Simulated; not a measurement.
**Geometry relaxation of InBiO3 (part 1 of 3)**

- system: InBiO3 (Pna2₁, 20 atoms in the cell)
- method: DFT, r2SCAN, plane waves, PAW, no spin polarisation

The structure derives from a Materials Project entry. The geometry comes from this level: PBE.

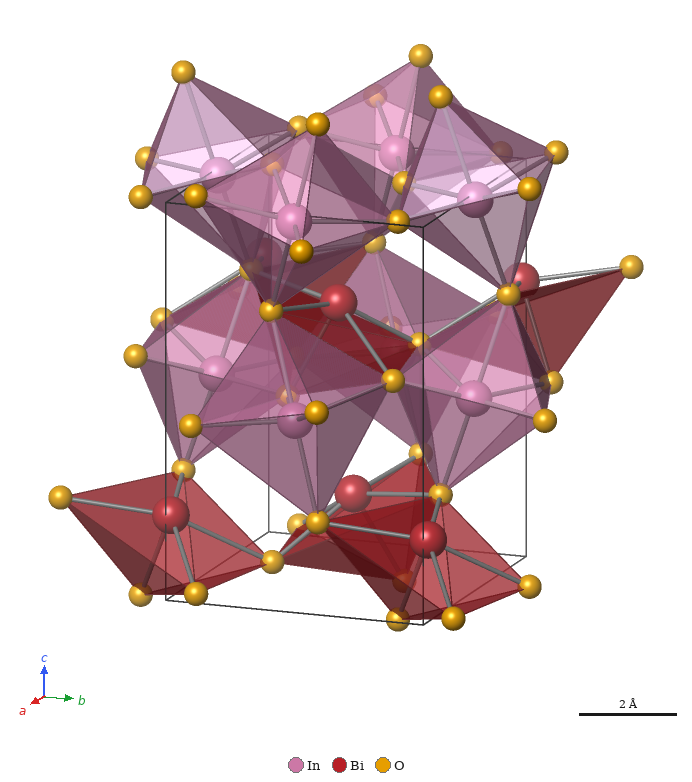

Fig. 1: The structure as given in the input (polyhedral view of the cell of the calculation, seen slightly off an axis; polyhedra are completed across the faces of the cell). An atom can appear more than once, as a periodic image.

### Input
```yaml
crystal:
  lattice:
    - [6.0174265535, 0.0, 0.0]
    - [0.0, 5.7150141287, 0.0]
    - [0.0, 0.0, 8.5357033105]
  atoms:
    - { symbol: In, position: [0.5000860699, 0.9975036981, 0.4830584385] }
    - { symbol: In, position: [0.4999139301, 0.0024963019, 0.9830584385] }
    - { symbol: In, position: [0.9999139301, 0.4975036981, 0.9830584385] }
    - { symbol: In, position: [8.60699e-05, 0.5024963019, 0.4830584385] }
    - { symbol: Bi, position: [0.9393337704, 0.9953605856, 0.2032137485] }
    - { symbol: Bi, position: [0.4393337704, 0.5046394144, 0.2032137485] }
    - { symbol: Bi, position: [0.5606662296, 0.4953605856, 0.7032137485] }
    - { symbol: Bi, position: [0.0606662296, 0.0046394144, 0.7032137485] }
    - { symbol: O, position: [0.789005183, 0.7980048837, 0.5648809571] }
    - { symbol: O, position: [0.4484602506, 0.1113255328, 0.7430103395] }
    - { symbol: O, position: [0.5515397494, 0.8886744672, 0.2430103395] }
    - { symbol: O, position: [0.1612089215, 0.1622836508, 0.4761375164] }
    - { symbol: O, position: [0.3387910785, 0.6622836508, 0.9761375164] }
    - { symbol: O, position: [0.6612089215, 0.3377163492, 0.4761375164] }
    - { symbol: O, position: [0.8387910785, 0.8377163492, 0.9761375164] }
    - { symbol: O, position: [0.0515397494, 0.6113255328, 0.2430103395] }
    - { symbol: O, position: [0.210994817, 0.2019951163, 0.0648809571] }
    - { symbol: O, position: [0.289005183, 0.7019951163, 0.5648809571] }
    - { symbol: O, position: [0.9484602506, 0.3886744672, 0.7430103395] }
    - { symbol: O, position: [0.710994817, 0.2980048837, 0.0648809571] }
kpoints:
  mp_grid: { grid: [4, 4, 4] }
hamiltonian:
  xc: r2scan
scf:
  occupations: { method: fermi_dirac, width: 0.02 }
relax:
  f_tol: 0.005
  cell: {}
output:
  write_density: true
  write_potential: true
  elf: true
  volumetric_format: npy
```

Run on 1 × NVIDIA H100 80GB HBM3, 2 threads of AMD EPYC (Zen 3), 1656 GiB of memory available, shared host.

### Log
```
Engine: dft, x86_64-unknown-linux-gnu
Pseudopotentials: kind: paw
Pseudopotential: In, paw, valence charge 13, recommended cutoff 500 eV (meta_gga), In.paw
Pseudopotential: Bi, paw, valence charge 15, recommended cutoff 500 eV (meta_gga), Bi.paw
Pseudopotential: O, paw, valence charge 6, recommended cutoff 500 eV (meta_gga), O.paw
Functional definition: r2SCAN
  parameter k0 = 0.174
  parameter k1 = 0.065
  parameter a1 = 4.9479
  exchange = r2scan_x(k0 = k0, k1 = k1, a1 = a1)
  correlation = r2scan_c
Crystal: 20 atoms, lattice volume = 293.540 Å³
Basis set: ecut = 500 eV, 7443 PW (Γ), exchange–correlation on 180×180×256 points (64 copies of the dense FFT grid, shifted against one another)
Bands: 112, of which v1, the nominal top of the filled ones, is band 92 counted from 1 (91 counted from 0)
Symmetry: 4 space group operations
Space group: Pna21 (ITA 33), of the structure as read, at distance tolerance 6.6e-5 Å
k-points: 27 of 64 (time reversal used)
Non-local potential: In, projectors of the file, l = 0: 2, l = 1: 2, l = 2: 2, l = 3: 2
Non-local potential: Bi, projectors of the file, l = 0: 2, l = 1: 2, l = 2: 2, l = 3: 2
Non-local potential: O, projectors of the file, l = 0: 2, l = 1: 2, l = 2: 1
PAW form: soft (Blöchl's): semilocal exchange-correlation on the pseudo side does not see the compensation charge
PAW frozen core: In, regenerated for the run's functional (the file was generated under x = pbe(κ = 0.804, μ = 0.2195149727645171), c = pbe(β = 0.06672455060314922))
PAW frozen core: Bi, regenerated for the run's functional (the file was generated under x = pbe(κ = 0.804, μ = 0.2195149727645171), c = pbe(β = 0.06672455060314922))
PAW frozen core: O, regenerated for the run's functional (the file was generated under x = pbe(κ = 0.804, μ = 0.2195149727645171), c = pbe(β = 0.06672455060314922))
PAW one-centre angular grid: In, 590 points (default); XC on 289 of its mesh's 2783 points in the sphere
PAW one-centre angular grid: Bi, 590 points (default); XC on 160 Gauss nodes
PAW one-centre angular grid: O, 302 points (default); XC on 160 Gauss nodes
Initial density: superposition of atomic densities (neutral atoms: chi_scale 0, normalization atom), corrected by the library's trained network
Initial wavefunctions: pseudopotential atomic-orbital guess
Functional: x = r2scan, c = r2scan; τ floored in thin density (d = 2e-4 eV/Å³)
SCF iter   1: F=—  HF=-78913.600490 eV  |F-HF|=—  |Δ(HF+E_count)|=         —  Δρ=1.01e-2  dr2=2.63e-1  dr2_τ=5.80e-1  ethr=1.77e-3  ⟨swp⟩=6.0  Hψ=11191  notcnv=0  defer=39
preconditioner: auto → Resta (q_TF=auto, 2.524 Å⁻¹)  ε∞=3.8  [insulator: Δε(μ)=3.352 eV  Ē_g=17.716 eV  σ=0.020 eV  W_gap=1.00  n_scr=82 (ndim 8)  ℏωp=29.4 eV  f_vac=0.008  D(μ)=0.00/eV (n_scr^D=0)  ε∞_Penn≈3.8]
SCF iter   2: F=—  HF=-78913.876258 eV  |F-HF|=—  |Δ(HF+E_count)|=   2.76e-1  Δρ=5.49e-3  dr2=4.86e-2  dr2_τ=5.90e-3  ethr=1.43e-4  ⟨swp⟩=2.1  Hψ=5644  notcnv=0  defer=400
SCF iter   3: F=—  HF=-78913.875401 eV  |F-HF|=—  |Δ(HF+E_count)|=   8.57e-4  Δρ=1.45e-3  dr2=5.27e-3  dr2_τ=6.07e-4  ethr=2.64e-5  ⟨swp⟩=3.0  Hψ=5049  notcnv=0  defer=400
SCF iter   4: F=—  HF=-78913.875781 eV  |F-HF|=—  |Δ(HF+E_count)|=   3.81e-4  Δρ=6.06e-4  dr2=8.42e-4  dr2_τ=1.34e-4  ethr=2.87e-6  ⟨swp⟩=2.3  Hψ=4415  notcnv=0  defer=400
SCF iter   5: F=—  HF=-78913.876169 eV  |F-HF|=—  |Δ(HF+E_count)|=   3.87e-4  Δρ=2.04e-4  dr2=9.57e-5  dr2_τ=1.59e-5  ethr=4.57e-7  ⟨swp⟩=2.0  Hψ=4490  notcnv=0  defer=400
SCF iter   6: F=—  HF=-78913.875389 eV  |F-HF|=—  |Δ(HF+E_count)|=   7.80e-4  Δρ=6.48e-5  dr2=1.06e-5  dr2_τ=1.17e-6  ethr=5.20e-8  ⟨swp⟩=2.0  Hψ=3816  notcnv=0  defer=400
SCF iter   7: F=—  HF=-78913.875393 eV  |F-HF|=—  |Δ(HF+E_count)|=   3.83e-6  Δρ=2.88e-5  dr2=2.06e-6  dr2_τ=2.95e-7  ethr=5.77e-9  ⟨swp⟩=2.0  Hψ=4568  notcnv=0  defer=400
SCF iter   8: F=—  HF=-78913.875393 eV  |F-HF|=—  |Δ(HF+E_count)|=   2.64e-8  Δρ=9.69e-6  dr2=2.71e-7  dr2_τ=1.91e-8  ethr=1.12e-9  ⟨swp⟩=2.0  Hψ=4438  notcnv=0  defer=400
SCF iter   9: F=-78913.875393 eV  HF=-78913.875393 eV  |F-HF|=1.75e-9  |Δ(HF+E_count)|=   2.83e-8  Δρ=2.40e-6  dr2=1.31e-8  dr2_τ=1.17e-9  ethr=5.43e-11  ⟨swp⟩=11.9  Hψ=32027  notcnv=0
SCF 1 converged in 9 iterations: F = -78913.875393 eV  dr2 = 1.31e-8
  greatest PAW one-centre occupation: 0.991 electrons in one spin orbital (limit 2), on the Bi atom at site 6 (counted from 0), in its partial waves of l = 2
relax step   1: F+E_penalty+E_count = -78913.87539255 eV  Δ(F+E_penalty+E_count) = +0.000e0 eV  max|allowed force component| = 2.825e-1 eV/Å  Δτ_max = 0.0000 Å  P = -5.112 GPa  Ω = 293.540 Å³  (9 SCF iters, dr2 threshold 1.00e-7 eV, accepted)
Crystal: 20 atoms, lattice volume = 277.340 Å³
Basis set: ecut = 500 eV, 7039 PW (Γ), exchange–correlation on 180×180×256 points (64 copies of the dense FFT grid, shifted against one another)
Initial density: handed on by an earlier stage of this run
Initial wavefunctions: those handed on with the density
iter 1 solved again at ethr=5.51e-5 eV; its pass at ethr=3.10e-3 eV (dr2=1.01e-1 eV) is discarded
SCF iter   1: F=—  HF=-78913.584163 eV  |F-HF|=—  |Δ(HF+E_count)|=         —  Δρ=6.26e-3  dr2=9.64e-2  dr2_τ=5.99e-1  ethr=5.51e-5  ⟨swp⟩=3.8  Hψ=13298  notcnv=0
preconditioner: auto → Resta (q_TF=auto, 2.548 Å⁻¹)  ε∞=3.8  [insulator: Δε(μ)=3.523 eV  Ē_g=18.115 eV  σ=0.020 eV  W_gap=1.00  n_scr=82 (ndim 8)  ℏωp=30.2 eV  f_vac=0.001  D(μ)=0.00/eV (n_scr^D=0)  ε∞_Penn≈3.8]
SCF iter   2: F=—  HF=-78914.004087 eV  |F-HF|=—  |Δ(HF+E_count)|=   4.20e-1  Δρ=3.22e-3  dr2=2.57e-2  dr2_τ=9.60e-4  ethr=5.24e-5  ⟨swp⟩=4.0  Hψ=6678  notcnv=0
SCF iter   3: F=—  HF=-78914.005251 eV  |F-HF|=—  |Δ(HF+E_count)|=   1.16e-3  Δρ=2.01e-3  dr2=8.50e-3  dr2_τ=1.29e-3  ethr=1.39e-5  ⟨swp⟩=2.1  Hψ=5508  notcnv=0
SCF iter   4: F=—  HF=-78914.004099 eV  |F-HF|=—  |Δ(HF+E_count)|=   1.15e-3  Δρ=5.51e-4  dr2=7.04e-4  dr2_τ=6.83e-5  ethr=4.62e-6  ⟨swp⟩=2.0  Hψ=5129  notcnv=0
SCF iter   5: F=—  HF=-78914.003350 eV  |F-HF|=—  |Δ(HF+E_count)|=   7.49e-4  Δρ=2.39e-4  dr2=1.53e-4  dr2_τ=1.79e-5  ethr=3.83e-7  ⟨swp⟩=2.9  Hψ=5442  notcnv=0
SCF iter   6: F=—  HF=-78914.003338 eV  |F-HF|=—  |Δ(HF+E_count)|=   1.18e-5  Δρ=1.05e-4  dr2=2.64e-5  dr2_τ=3.86e-6  ethr=8.33e-8  ⟨swp⟩=2.0  Hψ=4809  notcnv=0
SCF iter   7: F=—  HF=-78914.003337 eV  |F-HF|=—  |Δ(HF+E_count)|=   1.07e-6  Δρ=2.91e-5  dr2=2.16e-6  dr2_τ=1.38e-7  ethr=1.44e-8  ⟨swp⟩=2.0  Hψ=3757  notcnv=0
SCF iter   8: F=-78914.003337 eV  HF=-78914.003338 eV  |F-HF|=5.05e-7  |Δ(HF+E_count)|=   5.80e-7  Δρ=1.81e-5  dr2=8.01e-7  dr2_τ=1.03e-7  ethr=1.09e-9  ⟨swp⟩=11.6  Hψ=31292  notcnv=0
SCF 2 converged in 8 iterations: F = -78914.003337 eV  dr2 = 8.01e-7
[... from here on the iterations of each SCF are left out, up to the last one ...]
relax step   2: F+E_penalty+E_count = -78914.00333734 eV  Δ(F+E_penalty+E_count) = -1.279e-1 eV  max|allowed force component| = 1.449e-1 eV/Å  Δτ_max = 0.0301 Å  P = +2.972 GPa  Ω = 277.340 Å³  energy of the carried Pulay correction = +7.390e-3 eV  (8 SCF iters, dr2 threshold 2.00e-6 eV, accepted)
Crystal: 20 atoms, lattice volume = 283.257 Å³
Basis set: ecut = 500 eV, 7223 PW (Γ), exchange–correlation on 180×180×256 points (64 copies of the dense FFT grid, shifted against one another)
preconditioner: auto → Resta (q_TF=auto, 2.539 Å⁻¹)  ε∞=3.8  [insulator: Δε(μ)=3.467 eV  Ē_g=17.903 eV  σ=0.020 eV  W_gap=1.00  n_scr=82 (ndim 8)  ℏωp=29.9 eV  f_vac=0.009  D(μ)=0.00/eV (n_scr^D=0)  ε∞_Penn≈3.8]
SCF 3 converged in 7 iterations: F = -78914.066240 eV  dr2 = 5.25e-7
relax step   3: F+E_penalty+E_count = -78914.06623994 eV  Δ(F+E_penalty+E_count) = -6.290e-2 eV  max|allowed force component| = 6.501e-2 eV/Å  Δτ_max = 0.0219 Å  P = -0.182 GPa  Ω = 283.257 Å³  energy of the carried Pulay correction = +4.643e-3 eV  (7 SCF iters, dr2 threshold 2.00e-6 eV, accepted)
Crystal: 20 atoms, lattice volume = 283.241 Å³
Basis set: ecut = 500 eV, 7215 PW (Γ), exchange–correlation on 180×180×256 points (64 copies of the dense FFT grid, shifted against one another)
preconditioner: auto → Resta (q_TF=auto, 2.539 Å⁻¹)  ε∞=3.8  [insulator: Δε(μ)=3.486 eV  Ē_g=17.924 eV  σ=0.020 eV  W_gap=1.00  n_scr=82 (ndim 8)  ℏωp=29.9 eV  f_vac=0.006  D(μ)=0.00/eV (n_scr^D=0)  ε∞_Penn≈3.8]
SCF 4 converged in 7 iterations: F = -78914.070120 eV  dr2 = 1.81e-8
relax step   4: F+E_penalty+E_count = -78914.07011963 eV  Δ(F+E_penalty+E_count) = -3.880e-3 eV  max|allowed force component| = 4.528e-2 eV/Å  Δτ_max = 0.0095 Å  P = -0.146 GPa  Ω = 283.241 Å³  energy of the carried Pulay correction = +4.650e-3 eV  (7 SCF iters, dr2 threshold 2.64e-7 eV, accepted)
Crystal: 20 atoms, lattice volume = 283.122 Å³
Basis set: ecut = 500 eV, 7207 PW (Γ), exchange–correlation on 180×180×256 points (64 copies of the dense FFT grid, shifted against one another)
preconditioner: auto → Resta (q_TF=auto, 2.539 Å⁻¹)  ε∞=3.8  [insulator: Δε(μ)=3.494 eV  Ē_g=17.935 eV  σ=0.020 eV  W_gap=1.00  n_scr=82 (ndim 8)  ℏωp=29.9 eV  f_vac=0.006  D(μ)=0.00/eV (n_scr^D=0)  ε∞_Penn≈3.8]
SCF 5 converged in 7 iterations: F = -78914.072666 eV  dr2 = 7.53e-8
relax step   5: F+E_penalty+E_count = -78914.07266590 eV  Δ(F+E_penalty+E_count) = -2.546e-3 eV  max|allowed force component| = 4.332e-2 eV/Å  Δτ_max = 0.0108 Å  P = +0.094 GPa  Ω = 283.122 Å³  energy of the carried Pulay correction = +4.704e-3 eV  (7 SCF iters, dr2 threshold 1.28e-7 eV, accepted)
Crystal: 20 atoms, lattice volume = 282.877 Å³
Basis set: ecut = 500 eV, 7199 PW (Γ), exchange–correlation on 180×180×256 points (64 copies of the dense FFT grid, shifted against one another)
preconditioner: auto → Resta (q_TF=auto, 2.540 Å⁻¹)  ε∞=3.8  [insulator: Δε(μ)=3.499 eV  Ē_g=17.935 eV  σ=0.020 eV  W_gap=1.00  n_scr=82 (ndim 8)  ℏωp=29.9 eV  f_vac=0.006  D(μ)=0.00/eV (n_scr^D=0)  ε∞_Penn≈3.8]
SCF 6 converged in 8 iterations: F = -78914.074031 eV  dr2 = 5.02e-9
relax step   6: F+E_penalty+E_count = -78914.07403088 eV  Δ(F+E_penalty+E_count) = -1.365e-3 eV  max|allowed force component| = 1.825e-2 eV/Å  Δτ_max = 0.0162 Å  P = +0.009 GPa  Ω = 282.877 Å³  energy of the carried Pulay correction = +4.817e-3 eV  (8 SCF iters, dr2 threshold 1.17e-7 eV, accepted)
Crystal: 20 atoms, lattice volume = 282.978 Å³
preconditioner: auto → Resta (q_TF=auto, 2.539 Å⁻¹)  ε∞=3.8  [insulator: Δε(μ)=3.498 eV  Ē_g=17.934 eV  σ=0.020 eV  W_gap=1.00  n_scr=82 (ndim 8)  ℏωp=29.9 eV  f_vac=0.006  D(μ)=0.00/eV (n_scr^D=0)  ε∞_Penn≈3.8]
SCF 7 converged in 7 iterations: F = -78914.074345 eV  dr2 = 2.14e-8
relax step   7: F+E_penalty+E_count = -78914.07434541 eV  Δ(F+E_penalty+E_count) = -3.145e-4 eV  max|allowed force component| = 1.320e-2 eV/Å  Δτ_max = 0.0051 Å  P = -0.000 GPa  Ω = 282.978 Å³  energy of the carried Pulay correction = +4.771e-3 eV  (7 SCF iters, dr2 threshold 3.11e-8 eV, accepted)
Crystal: 20 atoms, lattice volume = 283.030 Å³
preconditioner: auto → Resta (q_TF=auto, 2.539 Å⁻¹)  ε∞=3.8  [insulator: Δε(μ)=3.494 eV  Ē_g=17.934 eV  σ=0.020 eV  W_gap=1.00  n_scr=82 (ndim 8)  ℏωp=29.9 eV  f_vac=0.006  D(μ)=0.00/eV (n_scr^D=0)  ε∞_Penn≈3.8]
SCF 8 converged in 7 iterations: F = -78914.074440 eV  dr2 = 3.71e-9
  Residual-converged pass: ⟨swp⟩=1.8  Hψ=3528  notcnv=0  max |occ|·‖R‖ = 7.0e-9 eV (tolerance 1.0e-8 eV)  dr2=3.71e-9  dr2_τ=6.03e-10  dr2_onsite=4.32e-10  max |Δocc| = 0.0e0
relax step   8: F+E_penalty+E_count = -78914.07444017 eV  Δ(F+E_penalty+E_count) = -9.476e-5 eV  max|allowed force component| = 4.818e-3 eV/Å  Δτ_max = 0.0028 Å  P = -0.006 GPa  Ω = 283.030 Å³  energy of the carried Pulay correction = +4.747e-3 eV  (7 SCF iters, dr2 threshold 1.09e-8 eV, accepted)
Initial wavefunctions: pseudopotential atomic-orbital guess (no wavefunctions were taken with the density)
iter 1 solved again at ethr=7.42e-8 eV; its pass at ethr=3.10e-3 eV (dr2=1.37e-4 eV) is discarded
SCF iter   1: F=—  HF=-78914.068744 eV  |F-HF|=—  |Δ(HF+E_count)|=         —  Δρ=1.05e-4  dr2=3.02e-6  dr2_τ=1.37e-5  ethr=7.42e-8  ⟨swp⟩=4.1  Hψ=22116  notcnv=0
preconditioner: auto → Resta (q_TF=auto, 2.539 Å⁻¹)  ε∞=3.8  [insulator: Δε(μ)=3.496 eV  Ē_g=17.935 eV  σ=0.020 eV  W_gap=1.00  n_scr=82 (ndim 8)  ℏωp=29.9 eV  f_vac=0.006  D(μ)=0.00/eV (n_scr^D=0)  ε∞_Penn≈3.8]
SCF iter   2: F=—  HF=-78914.069392 eV  |F-HF|=—  |Δ(HF+E_count)|=   6.48e-4  Δρ=5.47e-5  dr2=8.63e-7  dr2_τ=9.58e-7  ethr=1.64e-9  ⟨swp⟩=2.0  Hψ=5243  notcnv=0
SCF iter   3: F=—  HF=-78914.069394 eV  |F-HF|=—  |Δ(HF+E_count)|=   1.96e-6  Δρ=1.01e-5  dr2=1.76e-7  dr2_τ=3.91e-8  ethr=4.69e-10  ⟨swp⟩=2.0  Hψ=4968  notcnv=0
SCF iter   4: F=—  HF=-78914.069394 eV  |F-HF|=—  |Δ(HF+E_count)|=   2.59e-8  Δρ=1.41e-6  dr2=2.49e-9  dr2_τ=6.43e-10  ethr=9.55e-11  ⟨swp⟩=2.0  Hψ=3991  notcnv=0
SCF iter   5: F=-78914.069394 eV  HF=-78914.069394 eV  |F-HF|=0.00e0  |Δ(HF+E_count)|=   1.03e-9  Δρ=2.38e-7  dr2=8.98e-11  dr2_τ=2.04e-11  ethr=1.00e-12  ⟨swp⟩=6.0  Hψ=18134  notcnv=0
SCF 9 converged in 5 iterations: F = -78914.069394 eV  dr2 = 8.98e-11
relax step   9: F+E_penalty+E_count = -78914.06939361 eV  Δ(F+E_penalty+E_count) = +5.047e-3 eV  max|allowed force component| = 4.944e-3 eV/Å  Δτ_max = 0.0000 Å  P = +0.004 GPa  Ω = 283.030 Å³  stress off target by 2.70e-2 GPa  SCF on the basis re-selected at this cell (its energy is not comparable with the rows above)  (5 SCF iters)
```

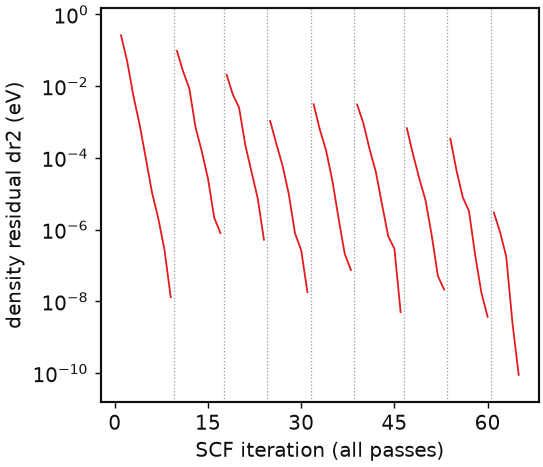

Fig. 2: Convergence of the self-consistent field: density residual dr2 against the SCF iteration. The dotted lines part the SCF passes of the relaxation: geometry steps, rejected trials and re-solves on a re-selected basis. The 9 passes take 5 to 9 iterations each, 65 in all.

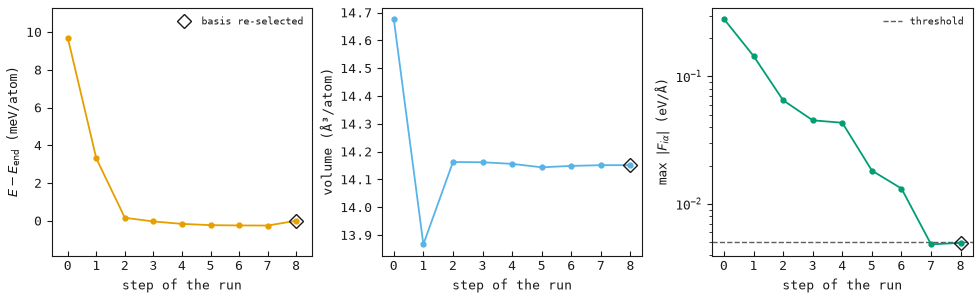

Fig. 3: Progress of the relaxation, step by step (the first geometry is step 0 here and step 1 in the log).

The r2SCAN relaxation behind this (20 atoms in its input) took 49 s of wall time on one NVIDIA H100 GPU, with 2 threads of AMD EPYC 7R13 (Zen 3). The machine was shared with other jobs. The program was a development build.
